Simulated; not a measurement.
# Optical response of RbBr

Wanted: where RbBr starts to absorb, how strongly, and its refractive index. The cell comes from an older database entry, whose edges can differ from later determinations, mostly by under a per cent.

Method: DFT, PBE, plane-wave PAW, default files, scalar-relativistic, independent-particle optical response without local fields.

The database entry behind the starting cell differs from later determinations by our own check (about 0.5 % short), so it need not match the best structure at ambient conditions.

### Step 1. Starting point

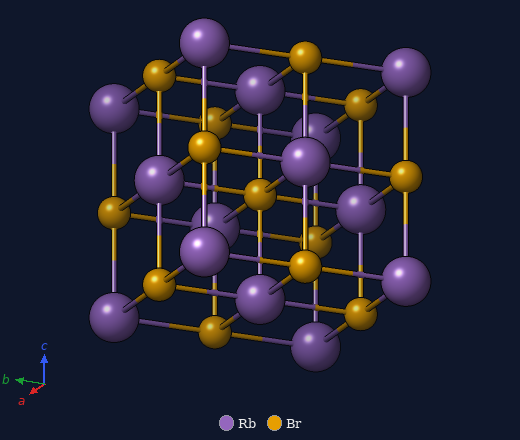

The cell as given, from a free direction (rubidium purple, bromine orange). This picture shows the conventional cell, with its axes. Some periodic images of atoms are drawn too.

### Step 2. Ground state and bands

The self-consistent density comes first; it also tells whether there is a gap, which decides the occupations and the need for a Drude term.

This step: DFT, PBE, plane-wave PAW, default files, scalar-relativistic, ground state.

input.yaml

```yaml
crystal:
  lattice:
    - [0.0, 3.427, 3.427]
    - [3.427, 0.0, 3.427]
    - [3.427, 3.427, 0.0]
  atoms:
    - { symbol: Rb, position: [0.0, 0.0, 0.0] }
    - { symbol: Br, position: [0.5, 0.5, 0.5] }
kpoints:
  mp_grid: { grid: [6, 6, 6] }
  band_path:
    path:
      - [[0.0, 0.0, 0.0], [0.5, 0.0, 0.5], [0.5, 0.25, 0.75], [0.375, 0.375, 0.75], [0.0, 0.0, 0.0], [0.5, 0.5, 0.5], [0.625, 0.25, 0.625], [0.5, 0.25, 0.75], [0.5, 0.5, 0.5], [0.375, 0.375, 0.75]]
      - [[0.625, 0.25, 0.625], [0.5, 0.0, 0.5]]
    npoints: 7
scf:
  occupations: { method: fermi_dirac, width: 0.05 }
  n_extra_bands: 6
hamiltonian:
  xc: pbe
  pseudopotentials: { kind: paw }
output:
  forces: true
  stress: true
  populations: true
  write_bands: true
```

On the command line:

```sh
> dft run input.yaml --threads 2 --pin off --max-ram 5120MiB --backend cpu --events-out ev --progress --plain --runs-dir out
```

Numbers of over 12 decimals in the logs are rounded to 6 here.

Output:

```text
scf.n_extra_bands = 6 over 8 filled bands (N_el = 16.0): the run solves 14 bands
Engine: dft, aarch64-unknown-linux-gnu
Pseudopotentials: kind: paw
Pseudopotential: Rb, paw, valence charge 9, recommended cutoff 420 eV (normal), Rb.paw
Pseudopotential: Br, paw, valence charge 7, recommended cutoff 420 eV (normal), Br.paw
Functional definition: PBE
  parameter kappa = 0.804
  parameter beta = 0.066725
  exchange = pbe_x(kappa = kappa, mu = beta*pi^2/3)
  correlation = pbe_c(beta = beta)
Crystal: 2 atoms, lattice volume = 80.496 Å³
Basis set: ecut = 420 eV, 1591 PW (Γ), exchange–correlation on 72×72×72 points (8 copies of the dense FFT grid, shifted against one another)
Bands: 14, of which v1, the nominal top of the filled ones, is band 8 counted from 1 (7 counted from 0)
Symmetry: 48 space group operations
Space group: Fm-3m (ITA 225), of the structure as read, at distance tolerance 4.3e-5 Å
k-points: 16 of 216
Non-local potential: Rb, projectors of the file, l = 0: 3, l = 1: 2, l = 2: 2
Non-local potential: Br, projectors of the file, l = 0: 2, l = 1: 2, l = 2: 2
PAW form: soft (Blöchl's): semilocal exchange-correlation on the pseudo side does not see the compensation charge
PAW one-centre angular grid: Rb, 110 points (default); XC on 64 Gauss nodes
PAW one-centre angular grid: Br, 110 points (default); XC on 64 Gauss nodes
Initial density: superposition of atomic densities (neutral atoms: chi_scale 0, normalization atom), corrected by the library's trained network
Initial wavefunctions: pseudopotential atomic-orbital guess
Functional: x = pbe(κ = 0.804, μ = 0.219515), c = pbe(β = 0.066725)
SCF iter   1: F=—  HF=-6054.052974 eV  |F-HF|=—  |Δ(HF+E_count)|=         —  Δρ=2.38e-4  dr2=7.31e-5  ethr=1.77e-3  ⟨swp⟩=8.5  Hψ=1571  notcnv=0
preconditioner: auto → none  [insulator: Δε(μ)=4.357 eV  Ē_g=14.020 eV  σ=0.050 eV  W_gap=1.00  n_scr=14 (ndim 8)  ℏωp=15.5 eV  f_vac=0.082  D(μ)=0.00/eV (n_scr^D=0)  ε∞_Penn≈2.2]
SCF iter   2: F=—  HF=-6054.053320 eV  |F-HF|=—  |Δ(HF+E_count)|=   3.46e-4  Δρ=7.60e-5  dr2=2.85e-6  ethr=4.57e-7  ⟨swp⟩=3.4  Hψ=615  notcnv=0
SCF iter   3: F=—  HF=-6054.053338 eV  |F-HF|=—  |Δ(HF+E_count)|=   1.77e-5  Δρ=2.95e-5  dr2=3.25e-7  ethr=1.78e-8  ⟨swp⟩=2.4  Hψ=315  notcnv=0
iter 4 did not close the SCF: its close was put off for the readings that it lacked (scf_convergence_deferred on its scf_iter line)
SCF iter   4: F=-6054.053341 eV  HF=-6054.053341 eV  |F-HF|=6.06e-8  |Δ(HF+E_count)|=   3.72e-6  Δρ=3.86e-6  dr2=1.08e-8  ethr=2.03e-9  ⟨swp⟩=2.0  Hψ=313  notcnv=0
iter 5 did not close the SCF: its close was put off for the readings that it lacked (scf_convergence_deferred on its scf_iter line)
SCF iter   5: F=-6054.053341 eV  HF=-6054.053341 eV  |F-HF|=1.53e-9  |Δ(HF+E_count)|=   6.66e-8  Δρ=6.00e-7  dr2=1.21e-10  ethr=6.72e-11  ⟨swp⟩=2.0  Hψ=315  notcnv=0
SCF iter   6: F=-6054.053341 eV  HF=-6054.053341 eV  |F-HF|=9.09e-13  |Δ(HF+E_count)|=   1.72e-9  Δρ=6.63e-8  dr2=4.70e-12  ethr=1.00e-12  ⟨swp⟩=5.0  Hψ=933  notcnv=0
SCF 1 converged in 6 iterations: F = -6054.053341 eV  dr2 = 4.70e-12
  greatest PAW one-centre occupation: 0.973 electrons in one spin orbital (limit 2), on the Rb atom at site 0 (counted from 0), in its partial waves of l = 0
NSCF: frozen V_eff on 72 k-points
SCF converged after 6 iterations
Free energy (F): -6054.053341 eV
Harris-Foulkes:  -6054.053341 eV  (|F-HF|=9.09e-13)
Internal energy: -6054.053341 eV  (E = F + TS)
E sigma→0 (E₀):  -6054.053341 eV
Fermi energy:    3.468217 eV
--- Per-component energies (eV) ---
  E_band       = -107.160136
  E_kinetic    = 327.414114
  E_local      = -799.827478  (includes V_loc(G=0)·N_el)
  E_nonlocal   = 243.417161
  E_hartree    = 206.208569
  E_xc         = -396.353352
  E_vxc        = -242.073576  (∫ρ·V_xc dr)
  E_paw        = -4864.572906  (= ΣΔE_a)
  E_vpaw       = -48.507511  (= ΣTr[D̂ρ^β])
  E_aug_tail   = -0.000001  (compensation charges beyond the density's cutoff)
  E_ewald      = -770.339449
  E_smearing   = -0.000000  (= −TS)
  E_closure    = -0.000000  (closes the sum)
  Σ components = -6054.053341   (vs F -6054.053341, Δ=0.00e0)
--- Forces (eV/Å), atoms counted from 1 ---
  atom   1  Rb    -0.00000000     0.00000000    -0.00000000
  atom   2  Br     0.00000000    -0.00000000    -0.00000000
  max |Σ_I F_I| component: 2.24e-29 eV/Å
--- Stress (GPa, compression-positive) ---
        1.001139      -0.000000       0.000000
        0.000000       1.001139       0.000000
        0.000000       0.000000       1.001139
  P = ⅓ Tr σ = 1.0011 GPa (10.011 kbar)
--- Band table (eV; the first three rows and the last of 16) ---
  k-point 0: bands = [... 4 lower, -7.2697, 1.2197, 1.2197, 1.2197, 5.5846, 8.5027, 8.5027, 8.5027, ... 2 higher]
  k-point 1: bands = [... 4 lower, -7.2576, 0.9163, 1.1253, 1.1253, 6.2248, 8.3687, 8.8302, 8.8302, ... 2 higher]
  k-point 2: bands = [... 4 lower, -7.2337, 0.4351, 0.9488, 0.9488, 7.4724, 8.5253, 9.7427, 9.7427, ... 2 higher]
  k-point 15: bands = [... 4 lower, -7.2739, 0.8042, 0.8080, 0.9575, 7.5319, 9.0908, 9.2050, 10.1665, ... 2 higher]
--- Löwdin populations: 2 sites ---
  site symbol       q [e]
     0     Rb      8.2735
     1     Br      7.6728
  spilling = 0.003359 (of n_electrons = 16.000000)
```

Elapsed: 1.7 s, on 2 threads of Arm Neoverse V2, shared host; peak memory 0.31 GiB.

The column dr2 measures how far the density is from self-consistency, as an energy; F and HF (Harris–Foulkes) agree once it is small.

Numbers from this step:

```
free energy                  : -6054.0533 eV
Fermi energy                 : 3.468 eV
gap by band count            : 4.365 eV
electrons                    : 16
symmetry operations          : 48
pressure                     : 1.001 GPa
gap on the k-mesh            : 4.365 eV
volume                       : 80.50 Å³
gap on the path              : 4.365 eV
least direct gap on the path : 4.365 eV
```

There is a gap, 4.36 eV on the path, so no carriers' term is needed. The cell is left with a pressure of 1.0 GPa, as it stands unrelaxed at this level.

Electronic bands along the path, in eV, zero at the Fermi level; v1 is the highest filled band, c1 the lowest empty one:

```csv
point,v4,v3,v2,v1,c1,c2,c3,c4
Γ,-10.74,-2.25,-2.25,-2.25,2.12,5.03,5.03,5.03
X,-10.81,-2.72,-2.41,-2.41,3.36,4.88,6.95,6.96
W,-10.72,-2.74,-2.60,-2.60,4.83,4.83,6.02,6.37
K,-10.77,-2.74,-2.66,-2.51,4.10,5.88,5.91,6.62
Γ,-10.74,-2.25,-2.25,-2.25,2.12,5.03,5.03,5.03
L,-10.69,-3.24,-2.60,-2.60,4.57,5.47,7.24,7.24
U,-10.77,-2.74,-2.66,-2.51,4.10,5.88,5.91,6.62
W,-10.72,-2.74,-2.60,-2.60,4.83,4.83,6.02,6.37
L,-10.69,-3.24,-2.60,-2.60,4.57,5.47,7.24,7.24
K,-10.77,-2.74,-2.66,-2.51,4.10,5.88,5.91,6.62
jump to U,-10.77,-2.74,-2.66,-2.51,4.10,5.88,5.91,6.62
X,-10.81,-2.72,-2.41,-2.41,3.36,4.88,6.95,6.96
```

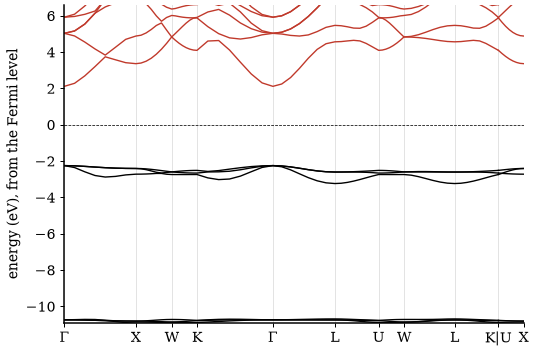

Electronic bands along the path; lines of filled and empty bands in two colours.

### Step 3. Spectrum

The spectrum is a sum over vertical transitions between filled and empty bands at the fixed density, so many empty bands are needed.

This step: DFT, PBE, plane-wave PAW, default files, scalar-relativistic, independent-particle optical response without local fields.

input.yaml, the sections that differ from step 2:

```yaml
kpoints:
  mp_grid: { grid: [6, 6, 6] }
scf:
  occupations: { method: fixed }
output:
  optics:
    e_range: [0, 20]
    de: 0.05
    sigma: 0.1
    nscf_kmesh: { grid: [8, 8, 8] }
    bands: auto
# crystal, hamiltonian: as in step 2
```

Output:

```text
[...]
Crystal: 2 atoms, lattice volume = 80.496 Å³
Basis set: ecut = 420 eV, 1591 PW (Γ)
Bands: 12, of which v1, the nominal top of the filled ones, is band 8 counted from 1 (7 counted from 0)
Symmetry: 48 space group operations
[...]
k-points: 16 of 216
[...]
SCF iter   1: F=—  HF=-6054.053155 eV  |F-HF|=—  |Δ(HF+E_count)|=         —  Δρ=2.26e-4  dr2=6.28e-5  ethr=1.77e-3  ⟨swp⟩=6.1  Hψ=1106  notcnv=0  defer=29
[...]
SCF iter   7: F=-6054.053396 eV  HF=-6054.053396 eV  |F-HF|=1.82e-12  |Δ(HF+E_count)|=  4.09e-11  Δρ=2.58e-8  dr2=6.75e-13  ethr=1.00e-12  ⟨swp⟩=6.9  Hψ=836  notcnv=0
SCF 1 converged in 7 iterations: F = -6054.053396 eV  dr2 = 6.75e-13
[...]
NSCF: frozen V_eff on 29 k-points
output.optics: what the bands over the 46 summed would add to eps1, eps2 and the energy-loss function is held between a lower and an upper bound (6 Lanczos steps). eps1, eps2 and their loss function (loss_summed_bands) are given on every row as the summed bands alone make them. Along an axis, on a row where the two bounds hold the loss function to about 1 % of the greater of itself and 0.5 % of |1/eps|, its cell (loss_completed) is given, with the completed eps1 and eps2 that it is formed of (a cell that is left empty reads nan in the table and null in the record). The two bounds hold it so along every axis on all 401 rows up to 20.000 eV. [rest of the remark cut]
SCF converged after 7 iterations
Free energy (F): -6054.053396 eV
[...]
Internal energy: -6054.053396 eV  (E = F + TS)
E sigma→0 (E₀):  -6054.053396 eV
Fermi energy:    1.219748 eV
[...]
--- Band table (eV; the first three rows and the last of 16) ---
  k-point 0: bands = [... 4 lower, -7.2697, 1.2197, 1.2197, 1.2197, 5.5845, 8.5026, 8.5026, 8.5026]
  k-point 1: bands = [... 4 lower, -7.2576, 0.9163, 1.1253, 1.1253, 6.2247, 8.3686, 8.8301, 8.8301]
  k-point 2: bands = [... 4 lower, -7.2337, 0.4351, 0.9488, 0.9488, 7.4723, 8.5252, 9.7426, 9.7426]
  k-point 15: bands = [... 4 lower, -7.2739, 0.8042, 0.8080, 0.9575, 7.5319, 9.0908, 9.2049, 10.1665]
```

Run time: 14 s. Hardware: 2 threads; peak memory 0.63 GiB.

Read-outs, printed or worked out from the files:

| Property | Result |
| --- | --- |
| electronic dielectric constant ε∞, mean over x, y and z (by symmetry where fewer were run) | 2.819 |
| absorption onset, first axis (α over 10⁴ cm⁻¹, or the direct gap if that lies higher) | 4.365 eV |
| main peak of Im epsilon, first axis | 7.194 eV |
| least direct gap on the mesh | 4.365 eV |
| bands summed | 46 |
| spectra valid up to | 30.74 eV |
| program's estimate of the k-sum error in Im epsilon | 0.08 % |
| electrons in the f-sum | 15.04 |

The Im ε, any direction has structure finer than the step of the table below, so its rows give means over 1 eV, whole bins alone (the curve runs from 0 to 20 eV). Peaks (eV: height): 7.2: 5.18, 9.2: 4.92, 14.4: 2.67, 17.6: 2.73, 19.6: 2.55.

Im ε, any direction against photon energy; means over each step:

```csv
photon energy (eV),"Im ε, any direction"
3,0
4,0.0300
5,0.602
6,1.77
7,3.69
8,1.91
9,3.90
10,2.56
11,0.898
12,0.925
13,0.644
14,1.42
15,2.04
16,1.22
17,1.53
18,2.07
19,1.18
```

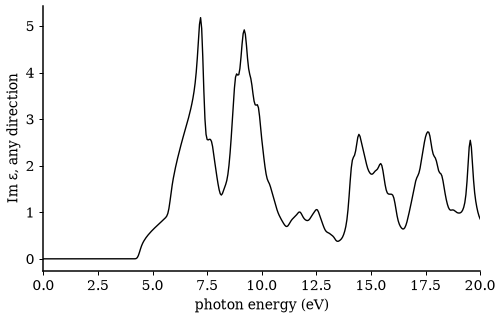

Im ε, any direction, plotted against photon energy.

Table of Re ε, any direction by photon energy:

```csv
photon energy (eV),"Re ε, any direction"
0,2.82
2,2.93
4,3.48
6,4.78
8,1.65
10,-0.770
12,0.897
14,2.88
16,0.411
18,-0.0985
20,-0.467
```

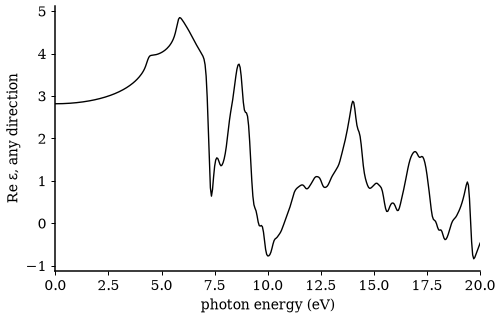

Re ε, any direction, plotted against photon energy.

The loss function −Im 1/ε at q → 0, any direction has structure finer than the step of the table below, so its rows give means over 1 eV, whole bins alone (the curve runs from 0 to 20 eV). Peaks (eV: height): 7.9: 0.335, 10.9: 1.15, 12.7: 0.591, 16.2: 0.940, 18.9: 0.962.

Table of loss function −Im 1/ε at q → 0, any direction by energy loss; means over each step:

```csv
energy loss (eV),"loss function −Im 1/ε at q → 0, any direction"
3,0
4,0.00195
5,0.0354
6,0.0699
7,0.164
8,0.246
9,0.177
10,0.412
11,0.868
12,0.526
13,0.390
14,0.164
15,0.415
16,0.683
17,0.311
18,0.493
19,0.797
```

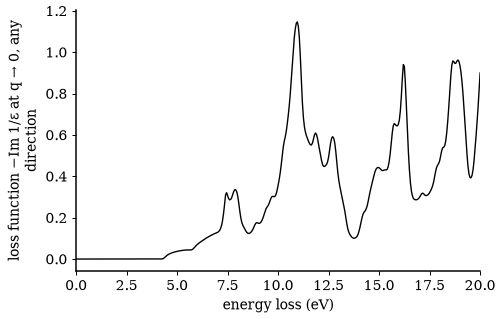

Loss function −Im 1/ε at q → 0, any direction against energy loss.

The reflectivity at normal incidence, any direction has structure finer than the step of the table below, so its rows give means over 1 eV, whole bins alone (the curve runs from 0 to 20 eV). Peaks (eV: height): 7.2: 25.8, 10.0: 30.6, 15.6: 15.7, 18.4: 25.1, 19.8: 34.6.

Reflectivity at normal incidence, any direction against photon energy; means over each step:

```csv
photon energy (eV),"reflectivity at normal incidence, any direction (%)"
1,6.54
2,6.90
3,7.63
4,9.34
5,11.6
6,15.4
7,20.1
8,10.8
9,21.4
10,27.2
11,11.3
12,4.38
13,2.63
14,8.47
15,12.8
16,10.2
17,7.66
18,21.3
19,12.7
```

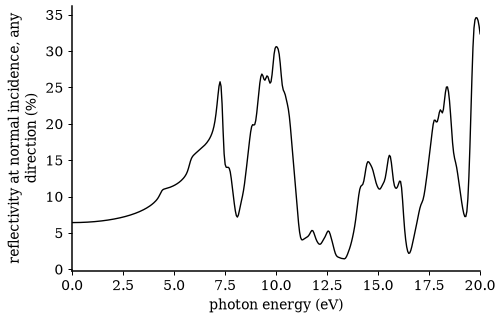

Reflectivity at normal incidence, any direction against photon energy.

Values under 1 per cm are given as 1. Table of absorption coefficient, any direction by photon energy:

```csv
photon energy (eV),"absorption coefficient, any direction (1/cm)"
0.00,1
1.00,1
2.00,1
3.00,1
4.00,1
5.00,77756
6.00,2.5e5
7.00,6.5e5
8.00,4.6e5
9.00,9.7e5
10.00,1.3e6
11.00,5.6e5
12.00,4.9e5
13.00,3.5e5
14.00,5.5e5
15.00,1.1e6
16.00,1.2e6
17.00,9.6e5
18.00,1.9e6
19.00,1.2e6
20.00,1.7e6
```

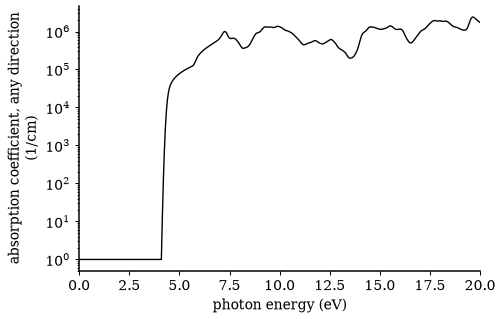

Absorption coefficient, any direction against photon energy.

[end of part 1 of 2]

[Logs are printed without paths, hosts, clocks, repeated set-up lines and the standing remarks that a program may print on its own settings, such as how far it seeks lower states.]

[Hosts, paths, dates, database ids (printed as entryN), source tags and the programs' standing remarks are cut or masked in the printed files.]
